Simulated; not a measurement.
Single-point calculation, with input and output: ZrS

ZrS (6 atoms in the cell), computed with DFT PBEsol, scalar-relativistic, plane waves, PAW, no spin polarisation.

The structure derives from an entry of the Crystallography Open Database. It belongs to a series of runs on one base structure; here: the crystal above the cut slid by 0/6 a1 + 1/6 a2. Figures and captions count atoms from 1; the log counts them from 0 in places.

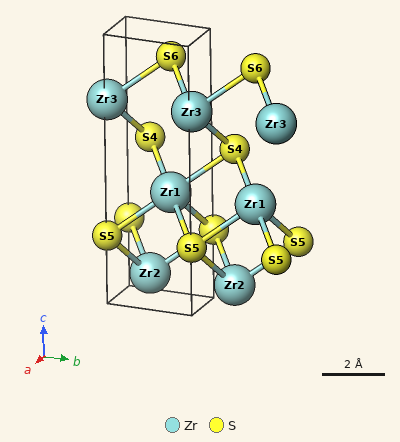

*The input geometry (ball-and-stick view of the cell of the calculation, set on other vectors, repeated 1 × 2 × 1, seen slightly off an axis; atoms are numbered from 1 in the order of the input).*

### Input
```yaml
crystal:
  lattice:
    - [2.58307535, -2.58307535, 0.0]
    - [2.58307535, 0.0, -2.58307535]
    - [5.5966632582, 5.1661506999, 4.7356381416]
  atoms:
    - { symbol: Zr, position: [0.3333333333, 0.2638888889, 0.4166666667] }
    - { symbol: Zr, position: [0.6666666667, 0.6527777778, 0.0833333333] }
    - { symbol: Zr, position: [1.0, -0.125, 0.75] }
    - { symbol: S, position: [0.6666666667, 0.5694444444, 0.5833333333] }
    - { symbol: S, position: [1.0, -0.0416666667, 0.25] }
    - { symbol: S, position: [0.3333333333, 0.1805555556, 0.9166666667] }
basis:
  ecutwfc: 420
kpoints:
  mp_grid: { grid: [19, 19, 7] }
hamiltonian:
  xc: pbesol
scf:
  occupations: { method: gaussian, width: 0.15 }
output:
  forces: true
  stress: true
  eigenvalues: true
  write_density: true
  write_potential: true
  elf: true
  volumetric_format: npy
```

Run as:
```bash
dft run input.yaml --threads 2 --pin off --max-ram 5120MiB --backend cpu --events-out ev --progress --plain --runs-dir out
```

### What the program printed
```
Engine: dft, x86_64-unknown-linux-gnu
Pseudopotentials: kind: paw
Pseudopotential: Zr, paw, valence charge 12, recommended cutoff 420 eV (normal), Zr.paw
Pseudopotential: S, paw, valence charge 6, recommended cutoff 420 eV (normal), S.paw
Functional definition: PBEsol
  exchange = pbesol_x
  correlation = pbesol_c
Crystal: 6 atoms, lattice volume = 103.410 Å³
Basis set: ecut = 420 eV, 1981 PW (Γ), exchange–correlation on 50×50×120 points (8 copies of the dense FFT grid, shifted against one another)
Bands: 33, of which v1, the nominal top of the filled ones, is band 27 counted from 1 (26 counted from 0)
Symmetry: 1 space group operations
Space group: P1 (ITA 1), of the structure as read, at distance tolerance 4.7e-5 Å
k-points: 1264 of 2527 (time reversal used)
Non-local potential: Zr, projectors of the file, l = 0: 3, l = 1: 2, l = 2: 2, l = 3: 2
Non-local potential: S, projectors of the file, l = 0: 2, l = 1: 2, l = 2: 2
PAW form: soft (Blöchl's): semilocal exchange-correlation on the pseudo side does not see the compensation charge
PAW frozen core: Zr, regenerated for the run's functional, and the local potential with it (the file was generated under x = pbe(κ = 0.804, μ = 0.2195149727645171), c = pbe(β = 0.06672455060314922))
PAW frozen core: S, regenerated for the run's functional, and the local potential with it (the file was generated under x = pbe(κ = 0.804, μ = 0.2195149727645171), c = pbe(β = 0.06672455060314922))
PAW one-centre angular grid: Zr, 590 points (default); XC on 64 Gauss nodes
PAW one-centre angular grid: S, 110 points (default); XC on 64 Gauss nodes
Initial density: superposition of atomic densities (neutral atoms: chi_scale 0, normalization atom), corrected by the library's trained network
Initial wavefunctions: pseudopotential atomic-orbital guess
Functional: x = pbesol(κ = 0.804, μ = 0.12345679012345678), c = pbesol(β = 0.046)
SCF iter   1: F=—  HF=-15049.009328 eV  |F-HF|=—  |Δ(HF+E_count)|=         —  Δρ=4.67e-3  dr2=4.29e-2  ethr=1.77e-3  ⟨swp⟩=5.1  Hψ=168757  notcnv=0
preconditioner: auto → Kerker (q_TF=auto, 2.448 Å⁻¹)  [metal: Δε(μ)=0.001 eV  Ē_g=7.951 eV  σ=0.150 eV  W_gap=0.00  n_scr=32 (ndim 8)  ℏωp=20.0 eV  f_vac=0.000  D(μ)=3.86/eV (n_scr^D=36)]
SCF iter   2: F=—  HF=-15049.001577 eV  |F-HF|=—  |Δ(HF+E_count)|=   7.75e-3  Δρ=2.47e-3  dr2=8.19e-3  ethr=7.94e-5  ⟨swp⟩=1.0  Hψ=51824  notcnv=0
SCF iter   3: F=—  HF=-15048.999993 eV  |F-HF|=—  |Δ(HF+E_count)|=   1.58e-3  Δρ=6.56e-4  dr2=1.18e-3  ethr=1.52e-5  ⟨swp⟩=2.6  Hψ=72085  notcnv=0
SCF iter   4: F=—  HF=-15048.999836 eV  |F-HF|=—  |Δ(HF+E_count)|=   1.56e-4  Δρ=1.66e-4  dr2=3.79e-5  ethr=2.19e-6  ⟨swp⟩=2.6  Hψ=59042  notcnv=0
SCF iter   5: F=—  HF=-15048.999949 eV  |F-HF|=—  |Δ(HF+E_count)|=   1.13e-4  Δρ=4.20e-5  dr2=4.75e-6  ethr=7.02e-8  ⟨swp⟩=2.5  Hψ=64632  notcnv=0
SCF iter   6: F=—  HF=-15048.999949 eV  |F-HF|=—  |Δ(HF+E_count)|=   1.83e-7  Δρ=1.43e-5  dr2=5.17e-7  ethr=8.79e-9  ⟨swp⟩=2.0  Hψ=47132  notcnv=0
SCF iter   7: F=-15048.999949 eV  HF=-15048.999949 eV  |F-HF|=8.73e-8  |Δ(HF+E_count)|=   2.03e-8  Δρ=4.90e-6  dr2=9.76e-8  ethr=1.85e-10  ⟨swp⟩=11.6  Hψ=275969  notcnv=0
SCF 1 converged in 7 iterations: F = -15048.999949 eV  dr2 = 9.76e-8
  greatest PAW one-centre occupation: 0.996 electrons in one spin orbital (limit 2), on the Zr atom at site 1 (counted from 0), in its partial waves of l = 0
```

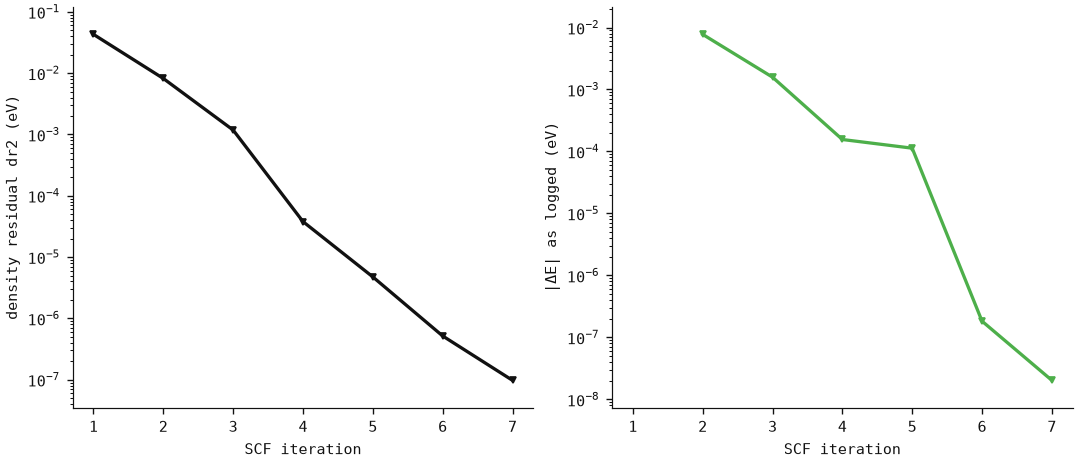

*Convergence of the self-consistent field: density residual dr2 and size of the energy change against the SCF iteration.*

The residual falls at every step.

```
SCF converged after 7 iterations
Free energy (F): -15048.999949 eV
Harris-Foulkes:  -15048.999949 eV  (|F-HF|=8.73e-8)
Internal energy: -15048.956306 eV  (E = F + TS)
E sigma→0 (E₀):  -15048.978128 eV
Entropy (-TS):   -0.043643 eV (-7.274 meV/atom)
Fermi energy:    15.191321 eV
--- Per-component energies (eV) ---
  E_band       = -180.542569
  E_kinetic    = 1343.487122
  E_local      = -2043.772278  (includes V_loc(G=0)·N_el)
  E_nonlocal   = 329.143356
  E_hartree    = 648.900265
  E_xc         = -780.044564
  E_vxc        = -847.047839  (∫ρ·V_xc dr)
  E_paw        = -10453.632952  (= ΣΔE_a)
  E_vpaw       = -260.152787  (= ΣTr[D̂ρ^β])
  E_aug_tail   = 0.000078  (compensation charges beyond the density's cutoff)
  E_ewald      = -4093.720344
  E_core_change = 0.683009  (= ΣΔE_core)
  E_smearing   = -0.043643  (= −TS)
  E_closure    = -0.000000  (closes the sum)
  Σ components = -15048.999949   (vs F -15048.999949, Δ=0.00e0)
--- Forces (eV/Å), atoms counted from 1 ---
  atom   1  Zr    -0.06633130    -0.02971759    -0.18010908
  atom   2  Zr     0.79801666     0.00125779     3.96165874
  atom   3  Zr    -0.03219733    -0.08514083     0.23877567
  atom   4  S     -0.08519045     0.03408737     0.00277982
  atom   5  S     -0.31799891    -0.04137296     0.61114600
  atom   6  S     -0.29629602     0.12088287    -4.63422649
  max |Σ_I F_I| component: 2.47e-5 eV/Å
--- Stress (GPa, compression-positive) ---
       -1.962903      -0.246152       2.900805
       -0.246152      -0.532506       1.182769
        2.900805       1.182769      16.174686
  P = ⅓ Tr σ = 4.5598 GPa (45.598 kbar)
--- Band table (eV; the first three rows and the last of 1264) ---
  k-point 0: bands = ["-34.5605", "-34.4505", "-34.3343", "-12.8803", "-12.8468", "-12.5951", "-12.5875", "-12.5368", "-12.4991", "-12.4848", "-12.4025", "-12.3180", "-0.7799", "0.4207", "0.5557", "7.8941", "7.9376", "9.3914", "9.4492", "9.4968", "9.8869", "11.4076", "11.5873", "11.7767", "13.5438", "13.8807", "14.0355", "14.3320", "14.5547", "15.2397", "15.3332", "15.6738", "15.7438"]
  k-point 1: bands = ["-34.5604", "-34.4505", "-34.3342", "-12.9148", "-12.8037", "-12.5951", "-12.5875", "-12.5417", "-12.4992", "-12.4847", "-12.4061", "-12.3181", "-0.7467", "0.2177", "0.7331", "7.4859", "8.4318", "9.2408", "9.4021", "9.7115", "9.9850", "11.2305", "11.4805", "11.6664", "13.5886", "13.8834", "14.0778", "14.4808", "14.7257", "15.0609", "15.2167", "15.3870", "15.9767"]
  k-point 2: bands = ["-34.5604", "-34.4506", "-34.3342", "-12.9488", "-12.7470", "-12.5951", "-12.5874", "-12.5567", "-12.4992", "-12.4847", "-12.4140", "-12.3183", "-0.6495", "-0.0399", "0.9106", "7.1754", "8.9642", "9.1386", "9.3431", "10.0276", "10.1972", "10.8273", "11.1998", "11.3613", "13.7277", "13.9765", "14.1275", "14.6178", "14.8680", "15.0212", "15.1159", "15.2354", "16.2645"]
  k-point 1263: bands = ["-34.5373", "-34.4281", "-34.3124", "-12.9494", "-12.8862", "-12.7991", "-12.6823", "-12.6665", "-12.6149", "-12.5614", "-12.4763", "-12.4246", "0.1487", "0.6519", "0.8748", "7.3630", "7.8883", "8.8723", "9.1053", "9.1878", "9.3716", "9.6280", "10.3673", "10.6879", "12.1990", "14.3702", "15.2502", "16.1938", "16.6732", "16.9225", "17.0692", "17.2885", "17.4801"]
```

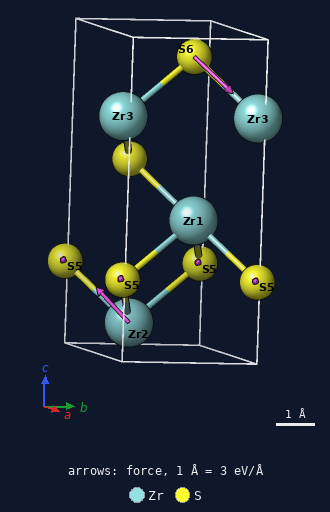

*Forces on the atoms as pink arrows (ball-and-stick view of the cell of the calculation, set on other vectors, seen at an oblique angle; atoms are numbered from 1 in the order of the input); the smallest are left out.*

The largest act on S6 (4.65 eV/Å); Zr2 (4.04 eV/Å). The geometry is not a stationary point of this energy.

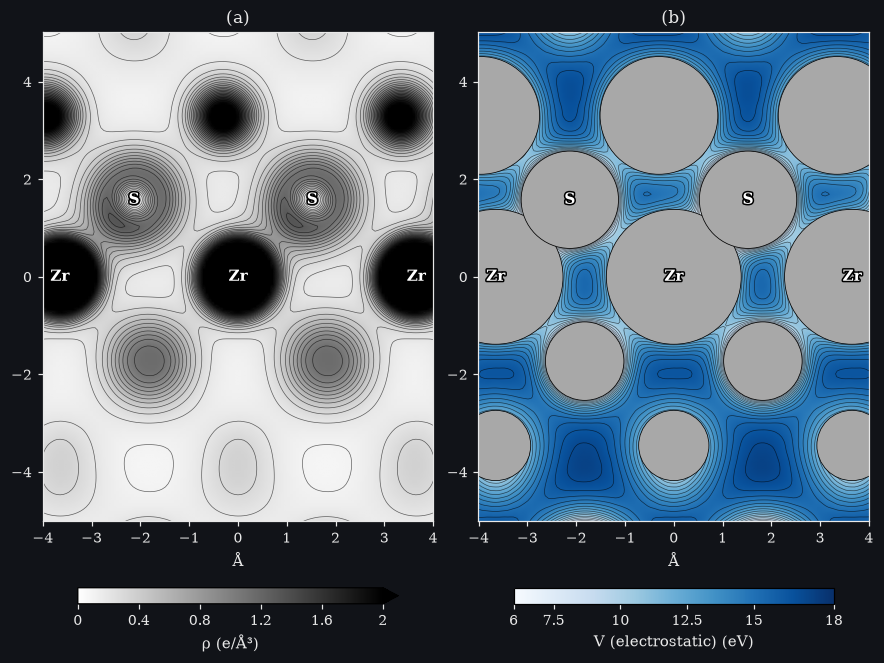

*(a) valence pseudo-density; (b) electrostatic potential (local pseudopotential plus Hartree) felt by an electron on the (101) plane of the conventional cell. Grey discs, where drawn, cover atomic cores.*

Atoms in the plane: Zr and S. Zr–S (2.20 Å): the density is about 0.82 e/Å³ at the midpoint. Away from the nuclei the density in this plane falls to 0.08 e/Å³ at its lowest. Outside the cores the potential energy rises away from the atoms and is highest about 2.2 Å from the nearest atoms; outside the discs it spans about 10 eV, and its zero is arbitrary. In a PAW calculation such maps are meaningful between the atoms, not at the nuclei.

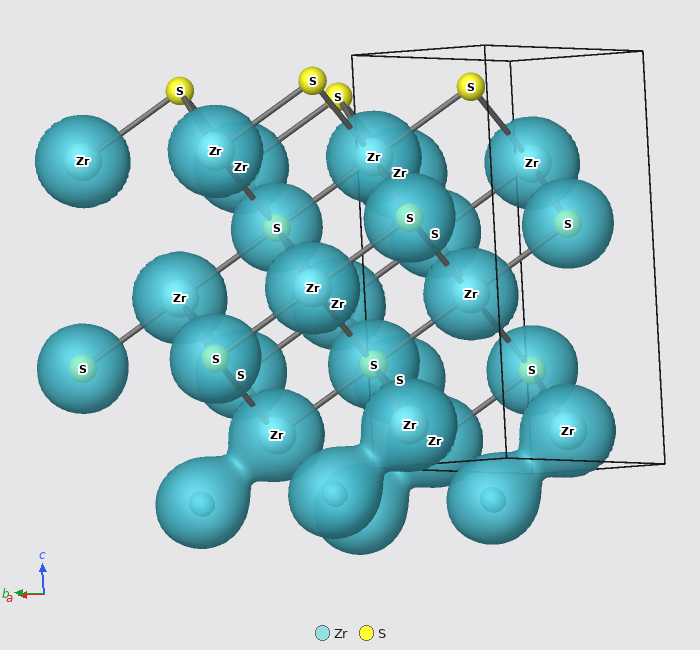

*Isosurface of the valence electron density at 0.6 e/Å³ (cyan), seen at an oblique angle. Sticks mark near contacts. The outline is the cell set on symmetry axes.*

At this value the density breaks into separate islands; it holds about 65 % of the electrons treated as valence (semicore included). On the grid the lowest density along these lines, outside the cores, is 0.82 e/Å³ (Zr–S, 2.20 Å).

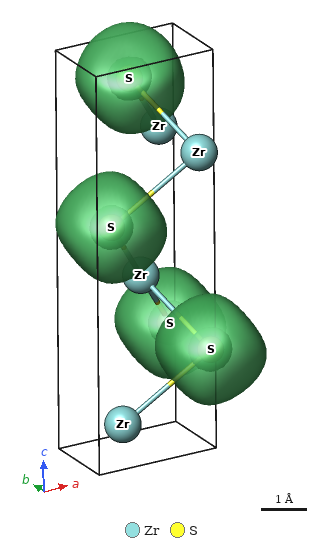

*Isosurface of the electron localisation function at 0.6 (green), seen slightly off an axis. Core shells and regions of very low density are left out. Sticks mark near contacts. The outline is the cell set on symmetry axes.*

Profiles from the grid: Zr–S (2.20 Å): the ELF is about 0.35 at the midpoint.

### Summary

```csv
quantity,value
outcome,converged
space group (tolerance 0.01 Å),P1 (1)
electrons treated,54
free energy,−15048.9999 eV
Fermi energy,15.191 eV
gap on the k-point mesh,none (metallic)
pressure,4.56 GPa
largest force (length of the vector),4.645 eV/Å
hardware,"2 threads of Intel Xeon (Granite Rapids), 32 GiB of memory available, shared host"
wall time,1.9 min (CPU time 3.7 min)
peak memory,3 GiB
```
